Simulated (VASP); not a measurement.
**Single-point calculation, with input and output: Si**

- system: Si (8 atoms in the cell)
- method: Kohn-Sham DFT of a periodic cell, PBE, VASP PAW PBE potentials, recommended, no spin polarisation (VASP 6.6.1)

The structure derives from a Materials Project entry. It belongs to a series of runs on one base structure; here: grid = ENCUT=250 dk=0.45 cell=2x2x1 ISMEAR=0 SIGMA=0.05 LREAL=Auto EDIFF=1e-06.

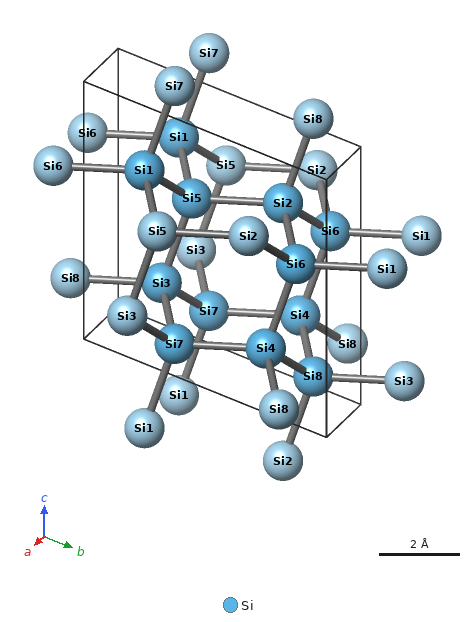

The structure (ball-and-stick view of the reduced cell, seen slightly off an axis; neighbours outside the cell are drawn fainter; atoms are numbered from 1 in the order of the input). Near neighbours in the crystal (not all of them lie inside the picture): Si has 4 Si at 2.36 Å.

INCAR
```
ALGO = Fast
EDIFF = 1E-6
ENCUT = 250
GGA = PE
ISIF = 2
ISMEAR = 0
LASPH = T
LCHARG = F
LREAL = Auto
LWAVE = F
NBANDS = 24
NELM = 120
PREC = Accurate
SIGMA = 0.05
```

KPOINTS
```
k-points
0
Gamma
  5 5 5
```

POSCAR
```
Si
1.0
    0.0000000000      5.4437023730      5.4437023730
    5.4437023730      0.0000000000      5.4437023730
    2.7218511865      2.7218511865      0.0000000000
Si
8
Direct
    0.2500000000      0.2500000000      0.5000000000
    0.2500000000      0.7500000000      0.5000000000
    0.7500000000      0.2500000000      0.5000000000
    0.7500000000      0.7500000000      0.5000000000
    0.3750000000      0.3750000000      0.7500000000
    0.3750000000      0.8750000000      0.7500000000
    0.8750000000      0.3750000000      0.7500000000
    0.8750000000      0.8750000000      0.7500000000
```

Hardware: 1 thread of AMD EPYC (Zen 5), 64 GiB of memory available, shared host.

Command:
```bash
cat potpaw_PBE.64/Si/POTCAR > POTCAR
mpirun -np 1 vasp_std > vasp.out
```

OSZICAR
```
N       E                     dE             d eps       ncg     rms          rms(c)
DAV:   1     0.366720775750E+02    0.36672E+02   -0.78968E+03  1296   0.613E+02
DAV:   2    -0.408773052246E+02   -0.77549E+02   -0.72352E+02  1760   0.121E+02
DAV:   3    -0.439281387258E+02   -0.30508E+01   -0.30285E+01  1696   0.232E+01
DAV:   4    -0.439701419599E+02   -0.42003E-01   -0.41974E-01  1608   0.357E+00
DAV:   5    -0.439711673402E+02   -0.10254E-02   -0.10247E-02  1720   0.451E-01    0.106E+01
RMM:   6    -0.434810029623E+02    0.49016E+00   -0.23147E-01  1297   0.188E+00    0.644E+00
RMM:   7    -0.432565402613E+02    0.22446E+00   -0.58478E-01  1381   0.314E+00    0.334E-01
RMM:   8    -0.432633308339E+02   -0.67906E-02   -0.48500E-02  1395   0.106E+00    0.173E-01
RMM:   9    -0.432650485197E+02   -0.17177E-02   -0.12759E-02  1514   0.462E-01    0.172E-01
RMM:  10    -0.432652712810E+02   -0.22276E-03   -0.16863E-03  1508   0.196E-01    0.120E-01
RMM:  11    -0.432653894300E+02   -0.11815E-03   -0.67328E-04  1413   0.126E-01    0.648E-02
RMM:  12    -0.432653924080E+02   -0.29780E-05   -0.10992E-04  1540   0.562E-02    0.400E-02
RMM:  13    -0.432653944826E+02   -0.20746E-05   -0.21800E-05  1570   0.213E-02    0.459E-02
RMM:  14    -0.432653953353E+02   -0.85263E-06   -0.11543E-05  1404   0.153E-02    0.655E-02
RMM:  15    -0.432653927865E+02    0.25488E-05   -0.26269E-06  1156   0.744E-03    0.772E-02
RMM:  16    -0.432653961224E+02   -0.33359E-05   -0.16996E-06  1044   0.662E-03    0.603E-02
RMM:  17    -0.432653978503E+02   -0.17279E-05   -0.15009E-06  1005   0.648E-03    0.353E-02
RMM:  18    -0.432653970121E+02    0.83825E-06   -0.61841E-07   948   0.414E-03
   1 F= -.43265397E+02 E0= -.43265397E+02  d E =-.479986E-14
```

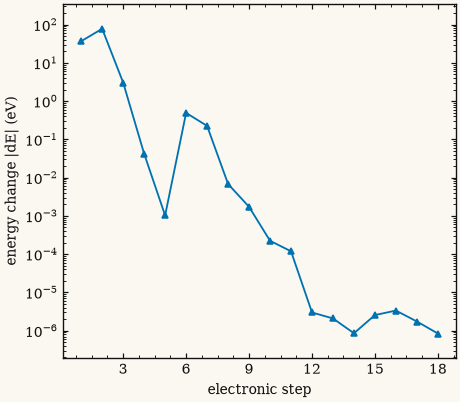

Convergence of the self-consistent field: energy change |dE| against the electronic step. It takes 18 electronic steps. The density is held fixed in the first few steps, and dE rises again when its update begins.

Parts of OUTCAR
```
EDIFF = 1E-6
   ENCUT = 250
   GGA = PE
   ISIF = 2
   ISMEAR = 0
   LASPH = T
   LREAL = Auto
   NELM = 120
   PREC = Accurate

 Found     27 irreducible k-points:

 Following reciprocal coordinates:
            Coordinates               Weight
  0.000000  0.000000  0.000000      1.000000
  0.200000  0.000000  0.000000      4.000000
  0.400000  0.000000  0.000000      4.000000
  0.200000  0.200000  0.000000      2.000000
  0.400000  0.200000  0.000000      4.000000
 -0.400000  0.200000  0.000000      4.000000
   k-points           NKPTS =     27   k-points in BZ     NKDIM =     27   number of bands    NBANDS=     24
   number of dos      NEDOS =    301   number of ions     NIONS =      8
   total plane-waves  NPLWV =  32000
   dimension x,y,z NGX =    40 NGY =   40 NGZ =   20
   dimension x,y,z NGXF=    80 NGYF=   80 NGZF=   40
   ions per type =               8
   NGX,Y,Z   is equivalent  to a cutoff of   8.64,  8.64,  8.64 a.u.
   NGXF,Y,Z  is equivalent  to a cutoff of  17.28, 17.28, 17.28 a.u.
 SYSTEM =  unknown system
   PREC   = accura    normal or accurate (medium, high low for compatibility)
   ISTART =      0    job   : 0-new  1-cont  2-samecut
   ICHARG =      2    charge: 1-file 2-atom 10-const
   ISPIN  =      1    spin polarized calculation?
   LNONCOLLINEAR =      F non collinear calculations
   LSORBIT =      F    spin-orbit coupling
   LASPH  =      T    aspherical Exc in radial PAW
   ENCUT  =  250.0 eV  18.37 Ry    4.29 a.u.   9.93  9.93  4.96*2*pi/ulx,y,z
   NELM   =    120;   NELMIN=  2; NELMDL= -5     # of ELM steps
   EDIFF  = 0.1E-05   stopping-criterion for ELM
   LREAL  =      T    real-space projection
   EDIFFG = 0.1E-04   stopping-criterion for IOM
   NSW    =      0    number of steps for IOM
   IBRION =     -1    ionic relax: 0-MD 1-quasi-New 2-CG
   NFREE  =      0    steps in history (QN), initial steepest desc. (CG)
   ISIF   =      2    stress and relaxation
   ISYM   =      2    0-nonsym 1-usesym 2-fastsym
   POTIM  = 0.5000    time-step for ionic-motion
   TEBEG  =    0.0;   TEEND  =   0.0 temperature during run
   PSTRESS=    0.0 pullay stress
   NELECT =      32.0000    total number of electrons
   NUPDOWN=      -1.0000    fix difference up-down
   EMIN   =  10.00;   EMAX   =-10.00  energy-range for DOS
   EFERMI =   0.00;   METHOD = LEGACY
   ISMEAR =     0;   SIGMA  =   0.05  broadening in eV -4-tet -1-fermi 0-gaus
   EFERMI_NEDOS =   21; number of points for ismear=-14 and -15
   IALGO  =     68    algorithm
   IMIX   =      4    mixing-type and parameters
     AMIX     =   0.40;   BMIX     =  1.00
     AMIX_MAG =   1.60;   BMIX_MAG =  1.00
  volume/ion in A,a.u.               =      20.16       136.08
  Fermi-wavevector in a.u.,A,eV,Ry     =   0.954766  1.804247 12.402783  0.911579
  Thomas-Fermi vector in A             =   2.083543
   LORBIT       =      0    0 simple, 1 ext, 2 COOP (PROOUT), +10 PAW based schemes
   GGA     = PE    functional components
   LHFCALC =     F    Hartree Fock is set to
   AEXX    =    0.0000 exact exchange contribution
   IVDW    =     0    specifies the selected vdW correction
   LEPSILON=     F    determine dielectric tensor
   LRPA    =     F    only Hartree local field effects (RPA)
 non-spin polarized calculation
 RMM-DIIS sequential band-by-band and
 Gauss-broadening in eV      SIGMA  =   0.05
  energy-cutoff  :      250.00
  volume of cell :      161.32
 maximum number of plane-waves:      1462
   NGX = 19   NGY = 19   NGZ =  9

 number of electron      32.0000011 magnetization

 Free energy of the ion-electron system (eV)
  ---------------------------------------------------
  ext. energy  EPLUGINS =         0.00000000
  ---------------------------------------------------
  free energy    TOTEN  =       -43.26539701 eV

  energy without entropy =      -43.26539701  energy(sigma->0) =      -43.26539701

 E-fermi :   6.0223     XC(G=0):  -9.3798     alpha+bet :-11.8943

 val. band max:        5.7692457849   @ k =   0.0000   0.0000   0.0000
 cond. band min:       6.3665952352   @ k =   0.2000   0.2000   0.0000
 fundamental gap:      0.5973494503
 Fermi energy:         6.0222921322

 k-point     1 :       0.0000    0.0000    0.0000
  band No.  band energies     occupation
      1      -6.1522      2.00000
      2      -3.8391      2.00000
      3      -3.8391      2.00000
      4      -2.0332      2.00000
      5      -2.0319      2.00000
      6      -1.1752      2.00000
      7      -1.1752      2.00000
      8       2.9281      2.00000
      9       2.9281      2.00000
     10       4.5710      2.00000
     11       4.5710      2.00000
     12       4.5711      2.00000
     13       4.5711      2.00000
     14       5.7687      2.00000
     15       5.7689      2.00000
     16       5.7692      2.00000
     17       6.4981      0.00000
     18       6.4987      0.00000
     19       7.2836      0.00000
     20       7.2836      0.00000
     21       8.3319      0.00000
     22       8.3321      0.00000
     23       8.3329      0.00000
     24       9.0494      0.00000

 k-point     2 :       0.2000    0.0000    0.0000
  band No.  band energies     occupation
      1      -6.0221      2.00000
      2      -4.2855      2.00000
      3      -3.7841      2.00000
      4      -2.7316      2.00000
      5      -1.2390      2.00000
      6      -1.0310      2.00000
      7      -0.4826      2.00000
      8       2.5046      2.00000
      9       3.0367      2.00000
     10       3.7959      2.00000
     11       4.3267      2.00000
     12       4.6218      2.00000
     13       4.6434      2.00000
     14       4.6435      2.00000
     15       5.5703      2.00000
     16       5.5703      2.00000
     17       6.6025      0.00000
     18       7.3577      0.00000
     19       7.3661      0.00000
     20       7.9037      0.00000
     21       8.3266      0.00000
     22       8.6225      0.00000
     23       8.6234      0.00000
     24       9.0928      0.00000

 k-point     3 :       0.4000    0.0000    0.0000
  band No.  band energies     occupation
      1      -5.6380      2.00000
      2      -5.0266      2.00000
      3      -3.6021      2.00000
      4      -3.2581      2.00000
      5      -0.7075      2.00000
      6      -0.6496      2.00000
      7       0.9847      2.00000
      8       2.1036      2.00000
      9       2.6464      2.00000
     10       2.7639      2.00000
     11       3.3506      2.00000
     12       3.8234      2.00000
     13       4.8557      2.00000
     14       4.8558      2.00000
     15       5.1904      2.00000
     16       5.1905      2.00000
     17       7.0136      0.00000
     18       7.6067      0.00000
     19       7.6183      0.00000
     20       7.9659      0.00000
     21       9.1299      0.00000
     22       9.1310      0.00000
     23       9.1580      0.00000
     24       9.3069      0.00000

 k-point     4 :       0.2000    0.2000    0.0000
  band No.  band energies     occupation
      1      -5.9784      2.00000
      2      -3.9497      2.00000
      3      -3.9497      2.00000
      4      -3.4558      2.00000
      5      -0.7843      2.00000
      6      -0.7843      2.00000
      7      -0.4031      2.00000
      8       3.0853      2.00000
      9       3.0853      2.00000
     10       3.6687      2.00000
     11       3.6687      2.00000
     12       4.5253      2.00000
     13       4.5253      2.00000
     14       4.8228      2.00000
     15       5.1946      2.00000
     16       5.1948      2.00000
     17       6.3666      0.00000
     18       7.1002      0.00000
     19       7.9548      0.00000
     20       7.9633      0.00000
     21       7.9633      0.00000
     22       9.1190      0.00000
     23       9.1200      0.00000
     24       9.2242      0.00000

 k-point     5 :       0.4000    0.2000    0.0000
  band No.  band energies     occupation
      1      -5.6778      2.00000
      2      -4.6725      2.00000
      3      -4.0030      2.00000
      4      -3.4510      2.00000
      5      -0.9137      2.00000
      6       0.3502      2.00000
      7       0.4895      2.00000
      8       2.3497      2.00000
      9       2.9270      2.00000
     10       3.3162      2.00000
     11       3.3443      2.00000
     12       3.7293      2.00000
     13       4.0598      2.00000
     14       4.7611      2.00000
     15       4.8586      2.00000
     16       4.9290      2.00000
     17       6.8320      0.00000
     18       7.8318      0.00000
     19       8.0132      0.00000
     20       8.0294      0.00000
     21       8.1673      0.00000
     22       9.1565      0.00000
     23       9.3891      0.00000
     24       9.4716      0.00000

 k-point     6 :      -0.4000    0.2000    0.0000
  band No.  band energies     occupation
      1      -5.3438      2.00000
      2      -5.1376      2.00000
      3      -4.3272      2.00000
      4      -2.8436      2.00000
      5      -1.1210      2.00000
      6       0.4687      2.00000
      7       1.5539      2.00000
      8       1.5636      2.00000
      9       2.1312      2.00000
     10       3.1541      2.00000
     11       3.5647      2.00000
     12       3.7804      2.00000
     13       4.0057      2.00000
     14       4.4426      2.00000
     15       4.4953      2.00000
     16       5.2635      2.00000
     17       7.2454      0.00000
     18       7.5523      0.00000
     19       8.1395      0.00000
     20       8.4743      0.00000
     21       9.1397      0.00000
     22       9.1443      0.00000
     23       9.4766      0.00000
     24       9.8623      0.00000

 [... further k-points ...]

------------------------ aborting loop because EDIFF is reached ----------------------------------------

  FORCE on cell =-STRESS in cart. coord.  units (eV):
  Direction    XX          YY          ZZ          XY          YZ          ZX
  --------------------------------------------------------------------------------------
  -------------------------------------------------------------------------------------
  Total        1.2009880      1.2009880      0.9091424      0.2024753      0.0000000     -0.0000000
  in kB       11.9279589     11.9279589      9.0294100      2.0109422      0.0000000     -0.0000000
  external PRESSURE =      10.9617759 kB  Pullay stress =       0.0000000 kB

 VOLUME and BASIS-vectors are now :
 -----------------------------------------------------------------------------
  energy-cutoff  :      250.00
  volume of cell :      161.32
      direct lattice vectors                 reciprocal lattice vectors
     0.000000000  5.443702373  5.443702373    -0.091849254  0.091849254  0.091849254
     5.443702373  0.000000000  5.443702373     0.091849254 -0.091849254  0.091849254
     2.721851186  2.721851186  0.000000000     0.183698507  0.183698507 -0.183698507

 POSITION                                       TOTAL-FORCE (eV/Angst)
 -----------------------------------------------------------------------------------
      2.72185      2.72185      2.72185         0.000000      0.000000      0.006276
      5.44370      2.72185      5.44370         0.000000      0.000000      0.006276
      2.72185      5.44370      5.44370         0.000000      0.000000      0.006276
      5.44370      5.44370      8.16555         0.000000      0.000000      0.006276
      4.08278      4.08278      4.08278         0.000000      0.000000     -0.006276
      6.80463      4.08278      6.80463         0.000000      0.000000     -0.006276
      4.08278      6.80463      6.80463         0.000000      0.000000     -0.006276
      6.80463      6.80463      9.52648         0.000000      0.000000     -0.006276
 -----------------------------------------------------------------------------------
    total drift:                                0.000000      0.000000     -0.000000

  FREE ENERGIE OF THE ION-ELECTRON SYSTEM (eV)
  ---------------------------------------------------
  free  energy   TOTEN  =       -43.2653970121 eV

  energy  without entropy=      -43.2653970121  energy(sigma->0) =      -43.26539701
```

CONTCAR
```
Si
   1.00000000000000
     0.0000000000000000    5.4437023729999998    5.4437023729999998
     5.4437023729999998    0.0000000000000000    5.4437023729999998
     2.7218511864999999    2.7218511864999999    0.0000000000000000
  Si
     8
Direct
     0.2500000000000000    0.2500000000000000    0.5000000000000000
     0.2500000000000000    0.7500000000000000    0.5000000000000000
     0.7500000000000000    0.2500000000000000    0.5000000000000000
     0.7500000000000000    0.7500000000000000    0.5000000000000000
     0.3750000000000000    0.3750000000000000    0.7500000000000000
     0.3750000000000000    0.8750000000000000    0.7500000000000000
     0.8750000000000000    0.3750000000000000    0.7500000000000000
     0.8750000000000000    0.8750000000000000    0.7500000000000000

  0.00000000E+00  0.00000000E+00  0.00000000E+00
  0.00000000E+00  0.00000000E+00  0.00000000E+00
  0.00000000E+00  0.00000000E+00  0.00000000E+00
  0.00000000E+00  0.00000000E+00  0.00000000E+00
  0.00000000E+00  0.00000000E+00  0.00000000E+00
  0.00000000E+00  0.00000000E+00  0.00000000E+00
  0.00000000E+00  0.00000000E+00  0.00000000E+00
  0.00000000E+00  0.00000000E+00  0.00000000E+00
```

Key numbers

- outcome: converged
- space group (tolerance 0.01 Å): Fd-3m (227)
- electrons treated: 32
- free energy: −43.2654 eV
- Fermi energy: 6.022 eV
- gap on the k-point mesh: 0.60 eV
- pressure: 1.10 GPa
- largest force (length of the vector): 0.006 eV/Å
- wall time: 36 s
- peak memory: 0.15 GiB

Notes

Settings chosen away from the usual ones: grid = ENCUT=250 dk=0.45 cell=2x2x1 ISMEAR=0 SIGMA=0.05 LREAL=Auto EDIFF=1e-06. The settings depart from the standard set-up of this series, which can bear on the numbers.
